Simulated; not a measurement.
## CuAu3: single-point calculation

System: CuAu3 (Pm-3m, 4 atoms in the cell).
Method: DFT PBEsol, scalar-relativistic, plane waves, PAW, no spin polarisation.

The structure derives from an entry of the Crystallography Open Database. It belongs to a series of runs on one base structure; here: states of the whole zone by energy, transport at constant relaxation time.

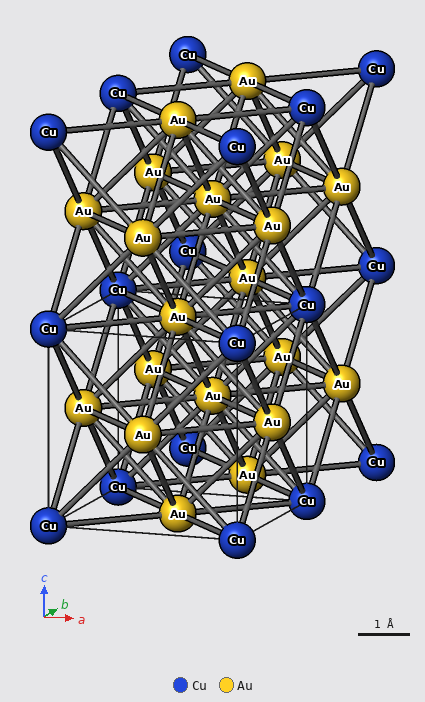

Figure 1. The structure as given in the input (ball-and-stick view of the cell of the calculation, repeated 1 × 2 × 2, seen slightly off an axis). An atom can appear more than once, as a periodic image. Near neighbours in the periodic cell (some may lie outside the picture): Cu has 12 Au at 2.81 Å; Au has 8 Au at 2.81 Å and 4 Cu at 2.81 Å.

Key numbers

| quantity | value |
| --- | --- |
| outcome | converged |
| space group (tolerance 0.01 Å) | Pm-3m (221) |
| electrons treated | 76 |
| free energy | −45610.1520 eV |
| Fermi energy | 19.847 eV |
| gap on the k-point mesh | none (metallic) |
| pressure | −0.54 GPa |
| largest force (length of the vector) | under 0.001 eV/Å |
| hardware | 4 threads of Arm Neoverse V2, 24 GiB of memory available, shared host |
| wall time | 83 s (CPU time 5.4 min) |
| peak memory | 0.98 GiB |

Remarks

Spin–orbit coupling is left out, which matters for Au.

Input
```yaml
crystal:
  lattice:
    - [3.9800001683, 0.0, 0.0]
    - [0.0, 3.9800001683, 0.0]
    - [0.0, 0.0, 3.9800001683]
  atoms:
    - { symbol: Cu, position: [0.0, 0.0, 0.0] }
    - { symbol: Au, position: [0.0, 0.5, 0.5] }
    - { symbol: Au, position: [0.5, 0.0, 0.5] }
    - { symbol: Au, position: [0.5, 0.5, 0.0] }
basis:
  ecutwfc: 420
  ecutrho_ratio: 4
kpoints:
  mp_grid: { grid: [8, 8, 8] }
hamiltonian:
  xc: pbesol
scf:
  occupations: { method: gaussian, width: 0.05 }
output:
  forces: true
  stress: true
  eigenvalues: true
  states_by_energy: { minimum_broadening: 0.05 }
```

Launch command:
```bash
dft run input.yaml --threads 4 --pin off --max-ram 9216MiB --backend cpu --events-out ev --progress --plain --runs-dir out
```

The program's output
```
Engine: dft, aarch64-unknown-linux-gnu
Pseudopotentials: kind: paw
Pseudopotential: Cu, paw, valence charge 19, recommended cutoff 420 eV (normal), Cu.paw
Pseudopotential: Au, paw, valence charge 19, recommended cutoff 420 eV (normal), Au.paw
Functional definition: PBEsol
  exchange = pbesol_x
  correlation = pbesol_c
Crystal: 4 atoms, lattice volume = 63.045 Å³
Basis set: ecut = 420 eV, 1237 PW (Γ), exchange–correlation on 54×54×54 points (8 copies of the dense FFT grid, shifted against one another)
Bands: 46, of which v1, the nominal top of the filled ones, is band 38 counted from 1 (37 counted from 0)
Symmetry: 48 space group operations
Space group: Pm-3m (ITA 221), of the structure as read, at distance tolerance 4.0e-5 Å
k-points: 35 of 512
Non-local potential: Cu, projectors of the file, l = 0: 3, l = 1: 2, l = 2: 3, l = 3: 1
Non-local potential: Au, projectors of the file, l = 0: 3, l = 1: 2, l = 2: 2, l = 3: 1
PAW form: soft (Blöchl's): semilocal exchange-correlation on the pseudo side does not see the compensation charge
PAW frozen core: Cu, regenerated for the run's functional, and the local potential with it (the file was generated under x = pbe(κ = 0.804, μ = 0.2195149727645171), c = pbe(β = 0.06672455060314922))
PAW frozen core: Au, regenerated for the run's functional, and the local potential with it (the file was generated under x = pbe(κ = 0.804, μ = 0.2195149727645171), c = pbe(β = 0.06672455060314922))
PAW one-centre angular grid: Cu, 590 points (default); XC on 64 Gauss nodes
PAW one-centre angular grid: Au, 590 points (default); XC on 64 Gauss nodes
Initial density: superposition of atomic densities (neutral atoms: chi_scale 0, normalization atom), corrected by the library's trained network
Initial wavefunctions: pseudopotential atomic-orbital guess
Functional: x = pbesol(κ = 0.804, μ = 0.12345679012345678), c = pbesol(β = 0.046)
SCF iter   1: F=—  HF=-45610.162360 eV  |F-HF|=—  |Δ(HF+E_count)|=         —  Δρ=1.05e-2  dr2=4.53e-2  ethr=1.77e-3  ⟨swp⟩=6.2  Hψ=5456  notcnv=0  defer=12
preconditioner: auto → Kerker (q_TF=auto, 2.815 Å⁻¹)  [metal: Δε(μ)=0.021 eV  Ē_g=10.613 eV  σ=0.050 eV  W_gap=0.23  n_scr=26 (ndim 8)  ℏωp=31.0 eV  f_vac=0.000  D(μ)=1.84/eV (n_scr^D=18)]
SCF iter   2: F=—  HF=-45610.153930 eV  |F-HF|=—  |Δ(HF+E_count)|=   8.43e-3  Δρ=3.14e-3  dr2=5.86e-3  ethr=5.96e-5  ⟨swp⟩=2.6  Hψ=3066  notcnv=0  defer=87
SCF iter   3: F=—  HF=-45610.152375 eV  |F-HF|=—  |Δ(HF+E_count)|=   1.55e-3  Δρ=1.64e-3  dr2=1.29e-3  ethr=7.71e-6  ⟨swp⟩=2.7  Hψ=2409  notcnv=0  defer=87
SCF iter   4: F=—  HF=-45610.152037 eV  |F-HF|=—  |Δ(HF+E_count)|=   3.38e-4  Δρ=2.97e-4  dr2=3.18e-5  ethr=1.70e-6  ⟨swp⟩=2.0  Hψ=2090  notcnv=0  defer=87
SCF iter   5: F=—  HF=-45610.152045 eV  |F-HF|=—  |Δ(HF+E_count)|=   7.10e-6  Δρ=9.70e-5  dr2=4.58e-6  ethr=4.19e-8  ⟨swp⟩=2.0  Hψ=2834  notcnv=0  defer=87
SCF iter   6: F=—  HF=-45610.152044 eV  |F-HF|=—  |Δ(HF+E_count)|=   5.71e-7  Δρ=3.30e-5  dr2=8.75e-7  ethr=6.02e-9  ⟨swp⟩=2.0  Hψ=2701  notcnv=0  defer=87
SCF iter   7: F=-45610.152044 eV  HF=-45610.152044 eV  |F-HF|=3.81e-8  |Δ(HF+E_count)|=   9.50e-8  Δρ=7.91e-6  dr2=4.82e-8  ethr=1.32e-10  ⟨swp⟩=7.3  Hψ=7664  notcnv=0
SCF 1 converged in 7 iterations: F = -45610.152044 eV  dr2 = 4.82e-8
  greatest PAW one-centre occupation: 1.001 electrons in one spin orbital (limit 2), on the Au atom at site 3 (counted from 0), in its partial waves of l = 0
```

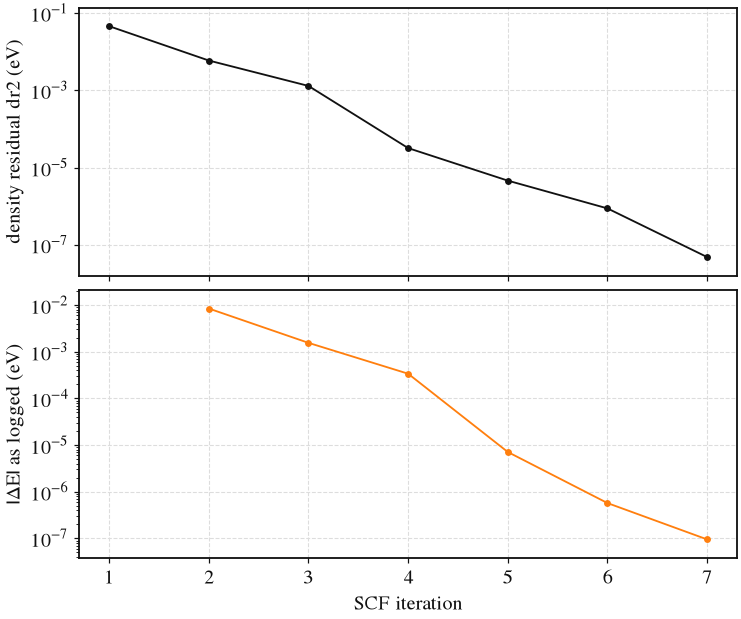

Figure 2. Convergence of the self-consistent field: density residual dr2 and size of the energy change against the SCF iteration. The residual falls at every step.

```
NSCF: frozen V_eff on 8 k-points
SCF converged after 7 iterations
Free energy (F): -45610.152044 eV
Harris-Foulkes:  -45610.152044 eV  (|F-HF|=3.81e-8)
Internal energy: -45610.149865 eV  (E = F + TS)
E sigma→0 (E₀):  -45610.150954 eV
Entropy (-TS):   -0.002179 eV (-0.545 meV/atom)
Fermi energy:    19.846944 eV
--- Per-component energies (eV) ---
  E_band       = -972.623181
  E_kinetic    = 2113.975177
  E_local      = -9335.917700  (includes V_loc(G=0)·N_el)
  E_nonlocal   = 630.492479
  E_hartree    = 4054.686211
  E_xc         = -768.587908
  E_vxc        = -938.988834  (∫ρ·V_xc dr)
  E_paw        = -30329.374862  (= ΣΔE_a)
  E_vpaw       = -1551.558663  (= ΣTr[D̂ρ^β])
  E_aug_tail   = 0.004519  (compensation charges beyond the density's cutoff)
  E_ewald      = -11976.562421
  E_core_change = 1.134639  (= ΣΔE_core)
  E_smearing   = -0.002179  (= −TS)
  E_closure    = -0.000000  (closes the sum)
  Σ components = -45610.152044   (vs F -45610.152044, Δ=0.00e0)
--- Forces (eV/Å), atoms counted from 1 ---
  atom   1  Cu     0.00000000     0.00000000     0.00000000
  atom   2  Au     0.00000000    -0.00000000     0.00000000
  atom   3  Au     0.00000000    -0.00000000    -0.00000000
  atom   4  Au     0.00000000    -0.00000000     0.00000000
  max |Σ_I F_I| component: 1.13e-28 eV/Å
--- Stress (GPa, compression-positive) ---
       -0.537151       0.000000       0.000000
       -0.000000      -0.537151       0.000000
        0.000000       0.000000      -0.537151
  P = ⅓ Tr σ = -0.5372 GPa (-5.372 kbar)
--- Band table (eV; the first three rows and the last of 35) ---
  k-point 0: bands = ["-91.9096", "-85.9372", "-85.9196", "-85.9196", "-49.4552", "-49.4552", "-49.4552", "-37.4353", "-37.4353", "-37.4353", "-37.2969", "-37.2969", "-37.2969", "-37.2346", "-37.2346", "-37.2346", "9.7899", "12.2744", "13.1108", "13.1108", "13.1108", "13.2216", "13.2216", "15.6694", "15.6694", "15.6694", "16.9451", "16.9451", "17.9054", "18.1652", "18.1652", "18.2816", "18.2816", "18.2816", "18.3709", "18.3709", "18.3709", "20.7448", "20.7448", "20.7448", "25.7553", "25.7553", "26.5592", "29.5126", "29.5126", "29.5126"]
  k-point 1: bands = ["-91.9096", "-85.9366", "-85.9201", "-85.9196", "-49.4552", "-49.4552", "-49.4552", "-37.4311", "-37.4311", "-37.4281", "-37.2980", "-37.2980", "-37.2971", "-37.2425", "-37.2377", "-37.2377", "9.9750", "12.3857", "13.1613", "13.2079", "13.2079", "13.2504", "13.3608", "15.5934", "15.6907", "15.6907", "16.8202", "16.9684", "17.7433", "17.7433", "17.7718", "18.0890", "18.1281", "18.2396", "18.2396", "18.2819", "18.3711", "19.6906", "21.4392", "21.4392", "25.7095", "25.9567", "27.4564", "29.5018", "29.5018", "29.5539"]
  k-point 2: bands = ["-91.9096", "-85.9350", "-85.9218", "-85.9196", "-49.4552", "-49.4552", "-49.4552", "-37.4202", "-37.4202", "-37.4074", "-37.3016", "-37.3016", "-37.2977", "-37.2647", "-37.2453", "-37.2453", "10.5088", "12.6833", "13.2970", "13.3013", "13.4941", "13.4941", "13.7502", "15.3965", "15.7077", "15.7077", "16.4678", "16.8404", "16.8404", "17.0153", "17.3919", "17.7333", "17.9602", "17.9602", "18.0444", "18.0624", "18.2827", "18.3714", "22.7961", "22.7961", "25.5366", "25.5917", "28.8210", "28.8210", "29.2637", "29.4418"]
  k-point 34: bands = ["-91.9095", "-85.9254", "-85.9254", "-85.9254", "-49.4553", "-49.4553", "-49.4553", "-37.5153", "-37.3955", "-37.3955", "-37.3955", "-37.2628", "-37.2628", "-37.2279", "-37.2279", "-37.2279", "12.5090", "12.5609", "12.5609", "12.5609", "14.7998", "14.7998", "14.7998", "15.6163", "15.6163", "15.6163", "16.1581", "16.1581", "17.9284", "17.9284", "17.9284", "18.1711", "18.1711", "18.1711", "18.2118", "18.2118", "18.6264", "18.6830", "18.6830", "18.6830", "22.8179", "22.8179", "22.8179", "23.9653", "34.4287", "34.8037"]
```

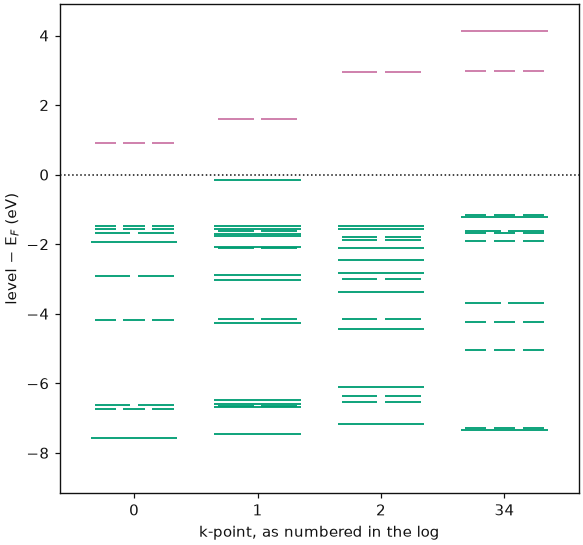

Figure 3. Kohn–Sham levels near the Fermi level (dotted) at the few k-points that the log prints; levels within 0.02 eV of each other stand side by side. The system is metallic on the full mesh.
